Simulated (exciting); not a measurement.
# The B K edge of BN, electron and core hole interacting

BN (space group P1, No. 1), a = 2.508 Å, b = 2.508 Å, c = 3.274 Å, α = 101.1°, β = 101.1° and γ = 119.8°. The absorbing B atom has three N at 1.40 to 1.52 Å as nearest neighbours. The B K edge comes from the Bethe–Salpeter equation on LDA bands in exciting, an all-electron program, with 9 empty bands on 7 × 7 × 4 k-points and a Lorentzian half width of 0.45 eV. The curves differ in how much of the interaction between the excited electron and the core hole they keep.

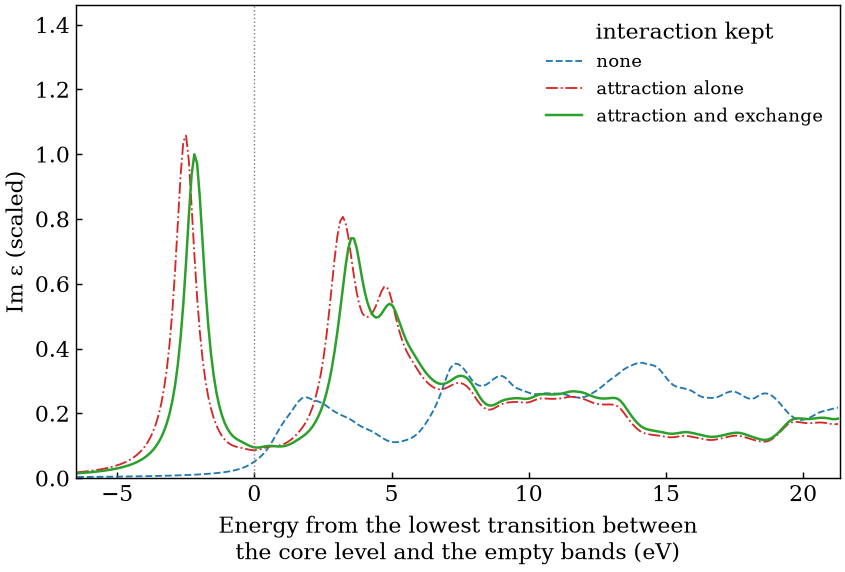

In the range drawn the curve without any interaction is highest at 7.4 and 14.1 eV, the one with the full interaction at −2.2 eV. Of the absorption drawn, the part below 3 eV rises from 12 to 28 %: the attraction between the electron and the hole moves weight down. The maximum at −2.2 eV lies under the onset: there the electron is bound to the core hole. On 196 k-points such energies aren't converged. The exchange part pushes the other way: without it the part below 3 eV would be 31 %. Absolute edge energies aren't given, since Kohn–Sham levels miss them by far. BN normally takes another structure (P6₃/mmc).

Values given without a source come from calculations.

Measured cost of this study's runs, whether or not they are used above (exciting, LDA, LAPW, BN, 2 atoms), on shared hosts:

| run | k-mesh | empty bands | hardware | runs | wall time |
| --- | --- | --- | --- | --- | --- |
| SCF | 7×7×5 | – | 2 MPI ranks of Arm Neoverse V1 | 2 | 94 s to 1.9 min each |
| core-level BSE | 7×7×4 | 9 | 2 MPI ranks of Arm Neoverse V1 | 1 | 28 min |
| independent-particle core spectrum, from stored matrix elements | 7×7×4 | 9 | 2 threads of Arm Neoverse V1 | 1 | 1.5 s |
| core-level BSE without exchange, from stored matrix elements | 7×7×4 | 9 | 2 threads of Arm Neoverse V1 | 1 | 38 s |

Each time is that of one step. Some steps read the files of earlier runs, which need not all be listed here.
